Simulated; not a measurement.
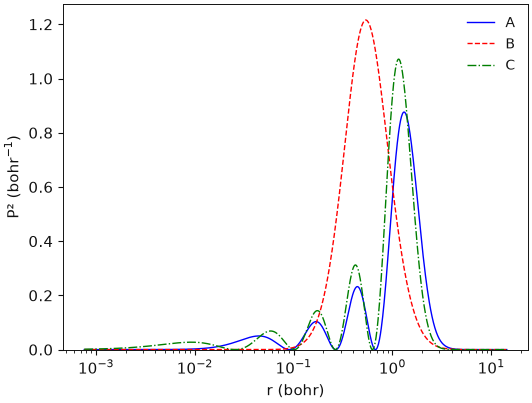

The Dy⁺ ion; electrons: [Xe] 4f10 6s1 (high spin). Theory: scalar-relativistic Kohn-Sham, TASK exchange with Perdew-Wang LDA correlation, spin-polarised, spherical densities, finite nucleus (computed with the in-house radial solver).

The plot shows the radial probability densities P² of 4f up, 5s up and 5p up.

### Which curve belongs to which orbital?

A is 5p up; B is 4f up; C is 5s up. 4f up: outer maximum at 0.539 bohr, ⟨r⟩ = 0.845 bohr, 0 nodes, eigenvalue −10.8 eV; 5s up: outer maximum at 1.16 bohr, ⟨r⟩ = 1.30 bohr, 4 nodes, eigenvalue −59.6 eV; 5p up: outer maximum at 1.31 bohr, ⟨r⟩ = 1.52 bohr, 3 nodes, eigenvalue −34.4 eV.

Timing: the run behind this took 0.35 s (wall time) on one thread of Arm Neoverse V2. The host was shared with other jobs, which can slow a run.
